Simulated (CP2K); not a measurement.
# PM6 run of CH2Cl2 (dichloromethane)

Aim: the energy change on altering one bond length of CH2Cl2 (dichloromethane) at PM6, from 2 runs. 

The results are computed with CP2K 2026.2.

5 further runs of the same task are left out: 5 that didn't finish.

**Experimental background.**

From NIST CCCBDB, for the gas: dipole moment 1.6 D.

The runs below are set against these values where they give the same quantity.

**1. The system as given**

CH2Cl2 has 5 atoms, charge 0, and is taken as a singlet. As SMILES, `ClCCl`. The coordinates come from a PBE0-D4/def2-TZVP relaxation.

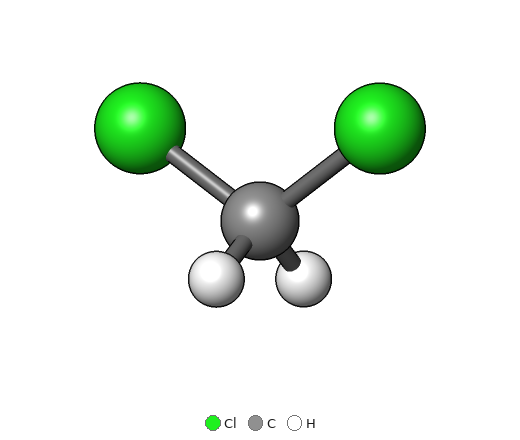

Viewed from a chosen angle; chlorine green, carbon grey, hydrogen white.

**2. A single-point energy at PM6**

Input file molecule.xyz:

```xyz
5

Cl     1.630750    -0.338670     0.265360
C     -0.101090    -0.082670     0.062890
Cl    -0.474220     1.284450    -0.984760
H     -0.525010    -0.976700    -0.384090
H     -0.530410     0.113600     1.040610
```

Input file qs.inp:

```
&GLOBAL
  PROJECT_NAME qs
  RUN_TYPE ENERGY
  PRINT_LEVEL MEDIUM
&END GLOBAL

&FORCE_EVAL
  METHOD QUICKSTEP
  &DFT
    &QS
      METHOD PM6
      EPS_DEFAULT 1.0E-10
      &SE
        &COULOMB
          CUTOFF [angstrom] 50
          RC_RANGE [angstrom] 0
        &END COULOMB
        &EXCHANGE
          CUTOFF [angstrom] 50
          RC_RANGE [angstrom] 0
        &END EXCHANGE
      &END SE
    &END QS
    &POISSON
      PERIODIC NONE
      POISSON_SOLVER ANALYTIC
    &END POISSON
    &SCF
      SCF_GUESS ATOMIC
      EPS_SCF 1.0E-06
      MAX_SCF 40
      &OT
        MINIMIZER DIIS
        PRECONDITIONER FULL_ALL
      &END OT
      &OUTER_SCF
        EPS_SCF 1.0E-06
        MAX_SCF 10
      &END OUTER_SCF
    &END SCF
    &PRINT
      &MOMENTS
        PERIODIC F
        REFERENCE COM
        MAX_MOMENT 1
      &END MOMENTS
      &MO_CUBES
        NLUMO 3
        NHOMO -1
        WRITE_CUBE F
      &END MO_CUBES
      &HIRSHFELD OFF
      &END HIRSHFELD
    &END PRINT
  &END DFT
  &SUBSYS
    &CELL
      ABC 10.2 10.3 10
      PERIODIC NONE
    &END CELL
    &TOPOLOGY
      COORD_FILE_NAME molecule.xyz
      COORD_FILE_FORMAT XYZ
      &CENTER_COORDINATES
      &END CENTER_COORDINATES
    &END TOPOLOGY
  &END SUBSYS
&END FORCE_EVAL
```

Started as:

```bash
$ OMP_NUM_THREADS=1 cp2k.psmp -i qs.inp > qs.out 2>&1
```

The log of the run:

```text
CP2K| version string:                                       CP2K version 2026.2
[...]
 GLOBAL| Method name                                                        CP2K
[...]
 GLOBAL| Run type                                                         ENERGY
[...]
                             - Atoms:                                          5
[...]
                             - Spherical basis functions:                     24
[...]
 Number of electrons:                                                         20
[...]
     1 OT DIIS     0.15E+00    0.0     0.31427476       -21.5847164613 -2.16E+01
[...]
     6 OT DIIS     0.15E+00    0.0     0.00000018       -24.2065420212 -6.19E-11
  *** SCF run converged in     6 steps ***
  Core-core repulsion energy [eV]:                            858.68360519976238
  Core Hamiltonian energy [eV]:                             -1042.25405928270993
  Two-electron integral energy [eV]:                         -950.24610539396883
  Electronic energy [eV]:                                   -1517.37711197969429
  Total energy [eV]:                                         -658.69350677993202
  Atomic reference energy [eV]:                               657.95770251107967
  Heat of formation [kcal/mol]:                               -16.96805088115942
[...]
 SE_DIPOLE| Moment [Debye]          1.21129567       0.99059089      -0.75348308
 SE_DIPOLE| Derivative [a.u.]       0.00000000       0.00000000       0.00000000
 *** WARNING in qs_scf_post_se.F:140 :: Printing of MO cube files not ***
 *** implemented for Semi-Empirical method.                           ***
 ENERGY| Total FORCE_EVAL ( QS ) energy [hartree]            -24.206542021244051
[...]
```

Wall time 0.58 s (1 thread of Arm Neoverse V1, shared host).

**3. The distorted shape at the same level**

Input file molecule.xyz:

```xyz
5

Cl     1.817315    -1.022232     0.789186
C      0.085475    -0.766232     0.586716
Cl    -0.474220     1.284450    -0.984760
H     -0.338445    -1.660262     0.139736
H     -0.343845    -0.569962     1.564436
```

Input file mol.inp:

```
&GLOBAL
  PROJECT mol
  RUN_TYPE ENERGY
  PRINT_LEVEL MEDIUM
&END

&FORCE_EVAL
  METHOD QS
  &DFT
    &QS
      METHOD PM6
      EPS_DEFAULT 1.0E-10
      &SE
        &COULOMB
          CUTOFF [angstrom] 50
          RC_RANGE [angstrom] 0
        &END
        &EXCHANGE
          CUTOFF [angstrom] 50
          RC_RANGE [angstrom] 0
        &END
      &END
    &END
    &POISSON
      PERIODIC NONE
      POISSON_SOLVER ANALYTIC
    &END
    &SCF
      SCF_GUESS ATOMIC
      EPS_SCF 1.0E-06
      MAX_SCF 40
      &OT
        MINIMIZER DIIS
        PRECONDITIONER FULL_ALL
      &END
      &OUTER_SCF
        EPS_SCF 1.0E-06
        MAX_SCF 10
      &END
    &END
    &PRINT
      &MOMENTS
        PERIODIC F
        REFERENCE COM
        MAX_MOMENT 1
      &END
      &MO_CUBES
        NLUMO 3
        NHOMO -1
        WRITE_CUBE F
      &END
      &HIRSHFELD OFF
      &END
    &END
  &END
  &SUBSYS
    &CELL
      ABC 10.3 10.9 10.5
      PERIODIC NONE
    &END
    &TOPOLOGY
      COORD_FILE_NAME molecule.xyz
      COORD_FILE_FORMAT XYZ
      &CENTER_COORDINATES
      &END
    &END
  &END
&END
```

Started as:

```bash
$ OMP_NUM_THREADS=1 cp2k.psmp -i mol.inp > mol.out 2>&1
```

The log of the run:

```text
CP2K| version string:                                       CP2K version 2026.2
[...]
 GLOBAL| Method name                                                        CP2K
[...]
 GLOBAL| Run type                                                         ENERGY
[...]
                             - Atoms:                                          5
[...]
                             - Spherical basis functions:                     24
[...]
 Number of electrons:                                                         20
[...]
     1 OT DIIS     0.15E+00    0.0     0.33130285       -21.6901395461 -2.17E+01
[...]
     7 OT DIIS     0.15E+00    0.0     0.00000056       -24.0911117994 -2.07E-10
  *** SCF run converged in     7 steps ***
  Core-core repulsion energy [eV]:                            745.67797627945981
  Core Hamiltonian energy [eV]:                             -1038.23957351410741
  Two-electron integral energy [eV]:                         -725.98178694180774
  Electronic energy [eV]:                                   -1401.23046698501116
  Total energy [eV]:                                         -655.55249070555158
  Atomic reference energy [eV]:                               657.95770251107967
  Heat of formation [kcal/mol]:                                55.46550628175034
[...]
 SE_DIPOLE| Moment [Debye]         -0.66124779       4.49269228      -3.44068379
 SE_DIPOLE| Derivative [a.u.]       0.00000000       0.00000000       0.00000000
 *** WARNING in qs_scf_post_se.F:140 :: Printing of MO cube files not ***
 *** implemented for Semi-Empirical method.                           ***
 ENERGY| Total FORCE_EVAL ( QS ) energy [hartree]            -24.091111799431808
[...]
```

Wall time 0.62 s (1 thread of Arm Neoverse V1, shared host).

**4. Outcome**

Level: PM6.

```
                                                          quantity           value
                                         first shape: total energy    -24.20654 Eh
                                        first shape: dipole moment          1.74 D
                                    first shape: heat of formation  -17.0 kcal/mol
                                     distorted shape: total energy    -24.09111 Eh
                                    distorted shape: dipole moment          5.70 D
                                distorted shape: heat of formation   55.5 kcal/mol
energy change with the C2–Cl3 bond stretched from 1.762 to 2.643 Å        3.141 eV
```

One bond (distorted shape) is far stretched, which a spin-restricted single reference describes badly. With the C2–Cl3 bond stretched from 1.762 to 2.643 Å the energy rises by 3.14 eV (72 kcal/mol). The first shape isn't relaxed at this level, so the change isn't measured from a minimum. A restricted reference can't describe the breaking bond well at this length. The measured dipole moment is 1.60 D (NIST CCCBDB); the computed value is 0.14 D (9 %) too high.
